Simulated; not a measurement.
# LiBr (Fm-3m): H_i (bond centre, by Br), q = +1

Aim: the structure, spin and electronic states of H_i (bond centre, by Br) in LiBr (Fm-3m) with charge +1. The model is a cell of 54 host atoms with 1 H put in.

Main program and level: unnamed code; plane-wave PAW DFT, LDA; relaxation and single points of a defect supercell at fixed charge in a uniform background.

### Step 1. Starting point

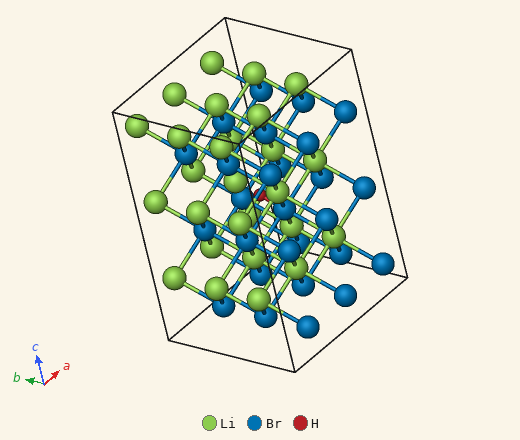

The cell as given, slightly off an axis (lithium green, bromine blue, hydrogen red).

The cell holds 55 atoms: 27 Li, 27 Br and 1 H. Cell: a = 11.265 Å, b = 11.265 Å, c = 11.265 Å, α = 60.0°, β = 60.0°, γ = 60.0°. It derives from LiBr (space group Fm-3m). Nearest the centre at fractional (0.417, 0.583, 0.583): H55 at 0.00 Å, Br28 at 1.33 Å, Li35 at 1.33 Å, Li51 at 2.97 Å, Li47 at 2.97 Å, Li29 at 2.97 Å, Li33 at 2.97 Å, Br16 at 2.97 Å. The cell carries charge +1.

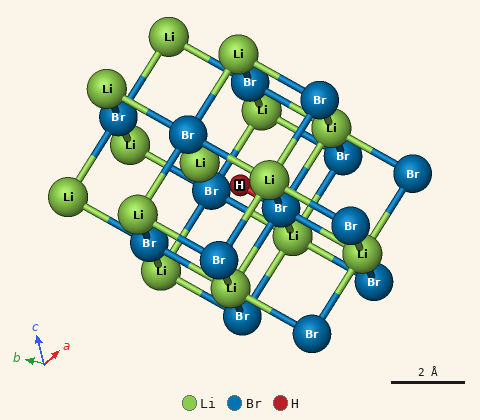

The atoms within 5 Å of the centre.

As a file:

```xyz
55
Lattice="0.0000 7.9654 7.9654 7.9654 0.0000 7.9654 7.9654 7.9654 0.0000" Properties=species:S:1:pos:R:3 pbc="T T T"
Li    0.0000    0.0000    0.0000
Br    2.6551    2.6551    2.6551
Li    2.6551    2.6551    0.0000
Br    5.3103    5.3103    2.6551
Li    5.3103    5.3103    0.0000
Br    7.9654    7.9654    2.6551
Li    2.6551    0.0000    2.6551
Br    5.3103    2.6551    5.3103
Li    5.3103    2.6551    2.6551
Br    7.9654    5.3103    5.3103
Li    7.9654    5.3103    2.6551
Br   10.6205    7.9654    5.3103
Li    5.3103    0.0000    5.3103
Br    7.9654    2.6551    7.9654
Li    7.9654    2.6551    5.3103
Br   10.6205    5.3103    7.9654
Li   10.6205    5.3103    5.3103
Br   13.2757    7.9654    7.9654
Li    0.0000    2.6551    2.6551
Br    2.6551    5.3103    5.3103
Li    2.6551    5.3103    2.6551
Br    5.3103    7.9654    5.3103
Li    5.3103    7.9654    2.6551
Br    7.9654   10.6205    5.3103
Li    2.6551    2.6551    5.3103
Br    5.3103    5.3103    7.9654
Li    5.3103    5.3103    5.3103
Br    7.9654    7.9654    7.9654
Li    7.9654    7.9654    5.3103
Br   10.6205   10.6205    7.9654
Li    5.3103    2.6551    7.9654
Br    7.9654    5.3103   10.6205
Li    7.9654    5.3103    7.9654
Br   10.6205    7.9654   10.6205
Li   10.6205    7.9654    7.9654
Br   13.2757   10.6205   10.6205
Li    0.0000    5.3103    5.3103
Br    2.6551    7.9654    7.9654
Li    2.6551    7.9654    5.3103
Br    5.3103   10.6205    7.9654
Li    5.3103   10.6205    5.3103
Br    7.9654   13.2757    7.9654
Li    2.6551    5.3103    7.9654
Br    5.3103    7.9654   10.6205
Li    5.3103    7.9654    7.9654
Br    7.9654   10.6205   10.6205
Li    7.9654   10.6205    7.9654
Br   10.6205   13.2757   10.6205
Li    5.3103    5.3103   10.6205
Br    7.9654    7.9654   13.2757
Li    7.9654    7.9654   10.6205
Br   10.6205   10.6205   13.2757
Li   10.6205   10.6205   10.6205
Br   13.2757   13.2757   13.2757
H     9.2930    7.9654    7.9654
```

The host's dielectric constants go in as inputs: 3.56 for the electrons alone, 12.63 with the ions, from a response run on this crystal (DFPT, PBEsol) at that run's own cell.

The cell's shortest repeat is 11.3 Å.

### Step 2. Relaxation, LDA

Random displacements of about 0.05 Å break the site symmetry at the start, so that the relaxation can reach a distorted minimum if there is one. Forces are taken at the zone centre alone. The cell holds 1 electron fewer than the neutral one, with a uniform background that keeps it neutral on the whole.

The input, qp1.relax_smeared/input.yaml:

```yaml
crystal:
  lattice:
    - [0.0, 2.65513697, 2.65513697]
    - [2.65513697, 0.0, 2.65513697]
    - [2.65513697, 2.65513697, 0.0]
  atoms:
    - { symbol: Li, position: [0.0, 0.0, 0.0] }
    - { symbol: Br, position: [0.5, 0.5, 0.5] }
  supercell: [3, 3, 3]
  defects:
    - { interstitial: { symbol: H, position: [0.416667, 0.583333, 0.583333] } }
total_charge: 1
basis:
  ecutwfc: 420
  xc_grid: 2
hamiltonian:
  xc: lda
kpoints:
  mp_grid: { grid: [1, 1, 1] }
scf:
  occupations: { method: fermi_dirac, width: 0.01 }
  max_iter: 60
output:
  forces: true
  charged_corrections: { epsilon: 3.56, static_epsilon: 12.63 }
relax:
  f_tol: 0.01
  max_steps: 80
  random_displacement: { amplitude: 0.05, seed: 7 }
checkpoint:
  write: "../qp1.relax_smeared.run"
  compress: false
  write_wavefunctions: true
  write_every: 100000
```

Launch:

```console
$ dft run input.yaml --threads 4 --pin off --max-ram 7536MiB --backend cpu --events-out ev --progress --plain --runs-dir out
```

Numbers of over 12 decimals in the logs are rounded to 6 here.

The program printed:

```text
[... repeated set-up lines and file paths are left out, and long positions are rounded to six places ...]
Engine: dft, aarch64-unknown-linux-gnu
Pseudopotentials: kind: paw
Pseudopotential: Li, paw, valence charge 3, recommended cutoff 420 eV (normal), Li.paw
Pseudopotential: Br, paw, valence charge 7, recommended cutoff 420 eV (normal), Br.paw
Pseudopotential: H, paw, valence charge 1, recommended cutoff 420 eV (normal), H.paw
Functional definition: SPW92
  exchange = slater_x
  correlation = pw_c
Crystal: 55 atoms, lattice volume = 1010.775 Å³
Basis set: ecut = 420 eV, 19795 PW (Γ), exchange–correlation on 160×160×160 points (8 copies of the dense FFT grid, shifted against one another)
Bands: 190, of which v1, the nominal top of the filled ones, is band 135 counted from 1 (134 counted from 0)
Symmetry: 1 space group operations
k-points: 1
Non-local potential: Li, projectors of the file, l = 0: 3, l = 1: 2, l = 2: 1
Non-local potential: Br, projectors of the file, l = 0: 2, l = 1: 2, l = 2: 2
Non-local potential: H, projectors of the file, l = 0: 2, l = 1: 1
PAW form: soft (Blöchl's): semilocal exchange-correlation on the pseudo side does not see the compensation charge
PAW frozen core: Br, regenerated for the run's functional, and the local potential with it (the file was generated under x = pbe(κ = 0.804, μ = 0.219515), c = pbe(β = 0.066725))
PAW one-centre angular grid: Li, 110 points (default); XC on 64 Gauss nodes
PAW one-centre angular grid: Br, 110 points (default); XC on 64 Gauss nodes
PAW one-centre angular grid: H, 110 points (default); XC on 64 Gauss nodes
Initial density: superposition of atomic densities (neutral atoms scaled as one to the charged cell's electrons: chi_scale 0, normalization atom), corrected by the library's trained network
Initial wavefunctions: pseudopotential atomic-orbital guess
Functional: x = slater, c = lda
SCF iter   1: F=—  HF=-78278.012432 eV  |F-HF|=—  |Δ(HF+E_count)|=         —  Δρ=5.71e-3  dr2=3.48e-1  ethr=1.77e-3  ⟨swp⟩=9.0  Hψ=998  notcnv=0  defer=31
preconditioner: auto → Resta (q_TF=auto, 2.189 Å⁻¹)  ε∞=3.1  [insulator: Δε(μ)=3.420 eV  Ē_g=11.853 eV  σ=0.010 eV  W_gap=1.00  n_scr=168 (ndim 8)  ℏωp=17.1 eV  f_vac=0.000  D(μ)=0.00/eV (n_scr^D=0)  ε∞_Penn≈3.1]
SCF iter   2: F=—  HF=-78277.827017 eV  |F-HF|=—  |Δ(HF+E_count)|=   1.85e-1  Δρ=2.37e-3  dr2=5.82e-2  ethr=1.29e-4  ⟨swp⟩=3.0  Hψ=364  notcnv=0  defer=49
SCF iter   3: F=—  HF=-78277.788269 eV  |F-HF|=—  |Δ(HF+E_count)|=   3.87e-2  Δρ=5.63e-4  dr2=5.20e-3  ethr=2.15e-5  ⟨swp⟩=4.0  Hψ=290  notcnv=0  defer=49
SCF iter   4: F=—  HF=-78277.786333 eV  |F-HF|=—  |Δ(HF+E_count)|=   1.94e-3  Δρ=1.40e-4  dr2=4.29e-4  ethr=1.92e-6  ⟨swp⟩=3.0  Hψ=418  notcnv=0  defer=49
SCF iter   5: F=—  HF=-78277.787092 eV  |F-HF|=—  |Δ(HF+E_count)|=   7.59e-4  Δρ=3.57e-5  dr2=1.46e-5  ethr=1.59e-7  ⟨swp⟩=2.0  Hψ=261  notcnv=0  defer=49
SCF iter   6: F=-78277.787089 eV  HF=-78277.787089 eV  |F-HF|=2.59e-7  |Δ(HF+E_count)|=   2.44e-6  Δρ=7.49e-6  dr2=7.85e-7  ethr=9.26e-10  ⟨swp⟩=6.0  Hψ=653  notcnv=0
SCF 1 converged in 6 iterations: F = -78277.787089 eV  dr2 = 7.85e-7
  greatest PAW one-centre occupation: 1.000 electrons in one spin orbital (limit 2), on the Li atom at site 34 (counted from 0), in its partial waves of l = 0
relax step   1: F+E_penalty+E_count = -78277.78708895 eV  Δ(F+E_penalty+E_count) = +0.000e0 eV  max|allowed force component| = 5.697e0 eV/Å  Δτ_max = 0.0000 Å  (6 SCF iters, dr2 threshold 2.50e-6 eV, accepted)
[... the SCF cycles and remarks between the steps are left out from here to the last step ...]
relax step   2: F+E_penalty+E_count = -78279.17478872 eV  Δ(F+E_penalty+E_count) = -1.388e0 eV  max|allowed force component| = 2.246e0 eV/Å  Δτ_max = 0.1950 Å  (4 SCF iters, dr2 threshold 1.00e-4 eV, accepted)
relax step   3: F+E_penalty+E_count = -78279.72592975 eV  Δ(F+E_penalty+E_count) = -5.511e-1 eV  max|allowed force component| = 1.174e0 eV/Å  Δτ_max = 0.2000 Å  (5 SCF iters, dr2 threshold 1.00e-4 eV, accepted)
relax step   4: F+E_penalty+E_count = -78279.95133729 eV  Δ(F+E_penalty+E_count) = -2.254e-1 eV  max|allowed force component| = 7.577e-1 eV/Å  Δτ_max = 0.1969 Å  (4 SCF iters, dr2 threshold 1.00e-4 eV, accepted)
relax step   5: F+E_penalty+E_count = -78280.06497410 eV  Δ(F+E_penalty+E_count) = -1.136e-1 eV  max|allowed force component| = 7.136e-1 eV/Å  Δτ_max = 0.1975 Å  (4 SCF iters, dr2 threshold 1.00e-4 eV, accepted)
relax step   6: F+E_penalty+E_count = -78280.15450149 eV  Δ(F+E_penalty+E_count) = -8.953e-2 eV  max|allowed force component| = 3.894e-1 eV/Å  Δτ_max = 0.1992 Å  (4 SCF iters, dr2 threshold 1.00e-4 eV, accepted)
relax step   7: F+E_penalty+E_count = -78280.24281594 eV  Δ(F+E_penalty+E_count) = -8.831e-2 eV  max|allowed force component| = 2.172e-1 eV/Å  Δτ_max = 0.1952 Å  (4 SCF iters, dr2 threshold 4.52e-5 eV, accepted)
relax step   8: F+E_penalty+E_count = -78280.34196795 eV  Δ(F+E_penalty+E_count) = -9.915e-2 eV  max|allowed force component| = 2.163e-1 eV/Å  Δτ_max = 0.2000 Å  (5 SCF iters, dr2 threshold 1.41e-5 eV, accepted)
relax step   9: F+E_penalty+E_count = -78280.41938843 eV  Δ(F+E_penalty+E_count) = -7.742e-2 eV  max|allowed force component| = 9.422e-2 eV/Å  Δτ_max = 0.1953 Å  (5 SCF iters, dr2 threshold 1.46e-5 eV, accepted)
relax step  10: F+E_penalty+E_count = -78280.44712124 eV  Δ(F+E_penalty+E_count) = -2.773e-2 eV  max|allowed force component| = 1.391e-2 eV/Å  Δτ_max = 0.1576 Å  (6 SCF iters, dr2 threshold 1.69e-6 eV, accepted)
relax step  11: F+E_penalty+E_count = -78280.44829387 eV  Δ(F+E_penalty+E_count) = -1.173e-3 eV  max|allowed force component| = 2.769e-3 eV/Å  Δτ_max = 0.0397 Å  (5 SCF iters, accepted)
SCF iter   1: F=—  HF=-78280.447705 eV  |F-HF|=—  |Δ(HF+E_count)|=         —  Δρ=3.23e-4  dr2=7.64e-4  ethr=3.72e-6  ⟨swp⟩=7.0  Hψ=541  notcnv=0  defer=46
SCF iter   2: F=—  HF=-78280.447524 eV  |F-HF|=—  |Δ(HF+E_count)|=   1.81e-4  Δρ=1.66e-4  dr2=1.90e-4  ethr=2.83e-7  ⟨swp⟩=2.0  Hψ=299  notcnv=0  defer=46
SCF iter   3: F=—  HF=-78280.447489 eV  |F-HF|=—  |Δ(HF+E_count)|=   3.55e-5  Δρ=1.63e-5  dr2=3.67e-6  ethr=7.02e-8  ⟨swp⟩=2.0  Hψ=266  notcnv=0  defer=46
SCF iter   4: F=—  HF=-78280.448388 eV  |F-HF|=—  |Δ(HF+E_count)|=   9.00e-4  Δρ=4.72e-6  dr2=2.91e-7  ethr=1.36e-9  ⟨swp⟩=3.0  Hψ=280  notcnv=0  defer=46
SCF iter   5: F=-78280.448388 eV  HF=-78280.448388 eV  |F-HF|=6.93e-9  |Δ(HF+E_count)|=   2.10e-8  Δρ=1.13e-6  dr2=1.76e-8  ethr=3.70e-11  ⟨swp⟩=5.0  Hψ=573  notcnv=0
SCF 12 converged in 5 iterations: F = -78280.448388 eV  dr2 = 1.76e-8
relax step  12: F+E_penalty+E_count = -78280.44838815 eV  Δ(F+E_penalty+E_count) = -9.428e-5 eV  max|allowed force component| = 4.943e-3 eV/Å  Δτ_max = 0.0211 Å  (5 SCF iters, accepted)
NSCF: frozen V_eff on 1 k-points
the band table was solved once a step of the walk had ended and its energy, with any forces and stress, was formed, with the checks that follow a solve (1108 applications of the Hamiltonian). They found nothing against the state; [...]
SCF converged after 5 iterations
Free energy (F): -78280.448388 eV
Harris-Foulkes:  -78280.448388 eV  (|F-HF|=6.93e-9)
Internal energy: -78280.448388 eV  (E = F + TS)
E sigma→0 (E₀):  -78280.448388 eV
Fermi energy:    5.000596 eV
--- Per-component energies (eV) ---
  E_band       = -2549.238392
  E_kinetic    = 4264.213592
  E_local      = -7967.982302  (includes V_loc(G=0)·N_el)
  E_nonlocal   = 1053.041843
  E_hartree    = 1997.428572
  E_xc         = -7381.205079
  E_vxc        = -3256.744266  (∫ρ·V_xc dr)
  E_paw        = -58836.960989  (= ΣΔE_a)
  E_vpaw       = -636.623723  (= ΣTr[D̂ρ^β])
  E_aug_tail   = -0.000824  (compensation charges beyond the density's cutoff)
  E_ewald      = -11414.559007
  E_core_change = 5.575805  (= ΣΔE_core)
  E_smearing   = -0.000000  (= −TS)
  E_closure    = -0.000000  (closes the sum)
  E_deformation_potential = 11.777705  (in the stress; not in F)
  Σ components = -78280.448388   (vs F -78280.448388, Δ=0.00e0)
--- Forces (eV/Å), atoms counted from 1 ---
  atom   1  Li     0.00129953    -0.00047428    -0.00105387
  atom   2  Br    -0.00061489     0.00154035    -0.00021506
  [... 9 atoms left out ...]
  atom  12  Br    -0.00250402     0.00013620     0.00414801
  [... 3 atoms left out ...]
  atom  16  Br    -0.00123038     0.00000720    -0.00011389
  [... 11 atoms left out ...]
  atom  28  Br     0.00042756    -0.00067263     0.00011915
  atom  29  Li    -0.00045587     0.00102486     0.00007885
  [... 3 atoms left out ...]
  atom  33  Li    -0.00128696    -0.00286311     0.00039473
  atom  34  Br    -0.00045588    -0.00047481    -0.00032161
  atom  35  Li     0.00183381     0.00175321     0.00109480
  [... 11 atoms left out ...]
  atom  47  Li     0.00051012     0.00301043    -0.00027088
  [... 3 atoms left out ...]
  atom  51  Li     0.00037815    -0.00010927     0.00385906
  [... 3 atoms left out ...]
  atom  55  H     -0.00007472     0.00009906    -0.00229072
  max |Σ_I F_I| component: 2.41e-5 eV/Å
--- Charged-cell corrections in eV (Makov–Payne, q = +1.000 e, ε = 12.630) ---
  F (periodic)     = -78280.448388  (uncorrected; the corrections below are reported, never added to it)
  E_corr1          = +0.164061  (monopole, q²α_M/2εL)
  F Makov-Payne    = -78280.284327  (F + E_corr1; no measured alignment; for a localised charge, not one spread in a band: unchecked)
  no potential alignment in this run, which stands beside a crystal: run the host's input off dft write-host-input, and read the two finished runs by dft place-levels (neither reads a slab, a wire or a sheet, whose cell leaves a vacuum)
--- Band table (eV) ---
  k-point 0: bands = ["-40.5394", "-40.5386", "-40.4730", "-40.4729", [... 182 left out ...] "12.1878", "12.1993", "12.2619", "12.2703"]
--- Relaxed structure (12 steps of the walk, 12 accepted, 0 SCFs on fresh bases) ---
  F+E_penalty+E_count = -78280.44838815 eV   max|allowed force component| = 4.943e-3 eV/Å
  atoms:
    - { symbol: Li, position: [-0.000151, 0.002011, -0.000568] }
    - { symbol: Br, position: [0.166056, 0.172763, 0.160847] }
    [... 9 atoms left out ...]
    - { symbol: Br, position: [0.184025, 0.501941, 0.815276] }
    [... 3 atoms left out ...]
    - { symbol: Br, position: [0.168657, 0.836429, 0.499699] }
    [... 11 atoms left out ...]
    - { symbol: Br, position: [0.484303, 0.502024, 0.515019] }
    - { symbol: Li, position: [0.333939, 0.300779, 0.665205] }
    [... 3 atoms left out ...]
    - { symbol: Li, position: [0.327053, 0.674985, 0.326365] }
    - { symbol: Br, position: [0.504881, 0.839119, 0.494366] }
    - { symbol: Li, position: [0.334043, 0.703321, 0.665022] }
    [... 11 atoms left out ...]
    - { symbol: Li, position: [0.672969, 0.329118, 0.672142] }
    [... 3 atoms left out ...]
    - { symbol: Li, position: [0.677064, 0.680496, 0.322214] }
    [... 3 atoms left out ...]
    - { symbol: H, position: [0.334097, 0.502004, 0.665251] }
```

Wall time 73 s (4 threads of Arm Neoverse N1, shared host); peak memory 0.93 GiB.

The steps of the relaxation:

```tsv
step	energy less that of the first step (eV)	largest force component (eV/Å)
1	0.0000	5.6966
2	-1.3877	2.2458
3	-1.9388	1.1743
4	-2.1642	0.7577
5	-2.2779	0.7136
6	-2.3674	0.3894
7	-2.4557	0.2172
8	-2.5549	0.2163
9	-2.6323	0.0942
10	-2.6600	0.0139
11	-2.6612	0.0028
12	-2.6613	0.0049
```

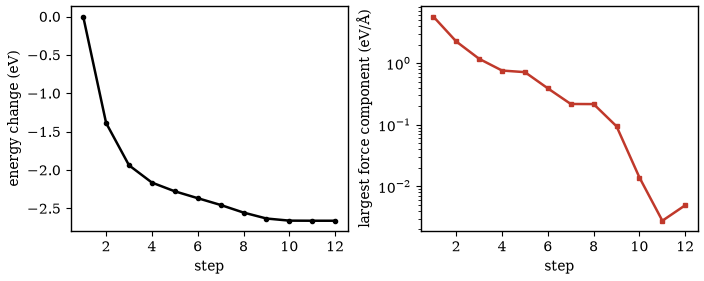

Energy and largest force along the relaxation.

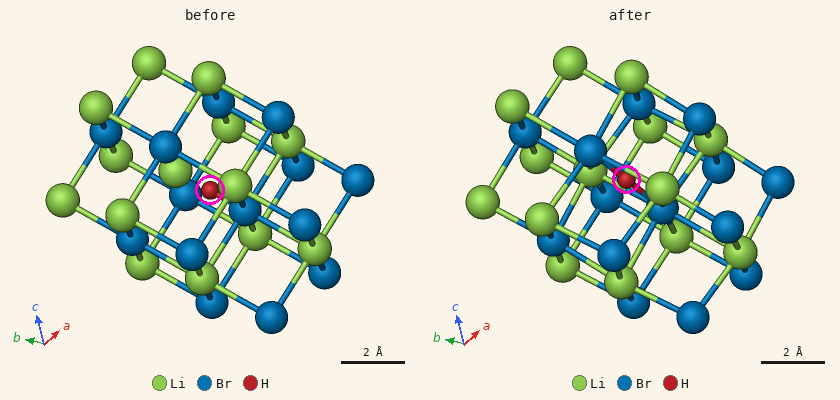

Before and after: the atoms that start within 5 Å of the centre. H55, which moves most, is ringed if it is among them.

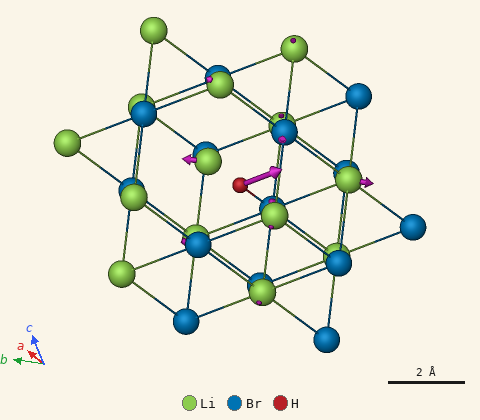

Displacements in the relaxation from the typed sites near the centre, scaled, the mean shift taken out; the longest in the cell stands for 1.30 Å.

The atoms that moved most (Å, from the sites as typed, ahead of the random displacement, the mean shift of all atoms taken out):

```tsv
atom	dx	dy	dz	length
H55	0.000	0.001	-1.304	1.304
Li35	0.274	-0.002	0.300	0.406
Li29	-0.275	-0.001	-0.253	0.374
Br12	-0.133	0.000	0.156	0.205
Li51	0.017	0.000	0.195	0.196
Li13	0.174	0.000	0.039	0.179
Li45	-0.170	0.000	0.007	0.170
Br28	0.131	0.001	-0.107	0.169
```

The largest force component ends at 0.0049 eV/Å, within the tolerance of 0.01 eV/Å. The energy fell by 2.66 eV, counted from the randomly displaced start.

Neighbours of H55 at the end:

```tsv
atom	distance (Å)
Br12	1.690
Br28	1.692
Li35	2.266
Li29	2.268
Br30	3.251
Br24	3.251
Br16	3.252
Br10	3.252
```

Among the atoms that came to bonding distance: Br12–H55 1.69 Å (from 2.97).

[end of part 1 of 2]

[Logs are printed without paths, hosts, clocks, repeated set-up lines and the standing remarks that a program may print on its own settings, such as how far it seeks lower states.]

[Hosts, paths, dates, database ids (printed as entryN), source tags and the programs' standing remarks are cut or masked in the printed files.]

[A defect's name tells the site on which it was built; relaxed atoms can leave that site.]

[For some hosts the program warned that the k-mesh of the response run may be too coarse for force constants and the static dielectric constant; such warnings are not shown here.]
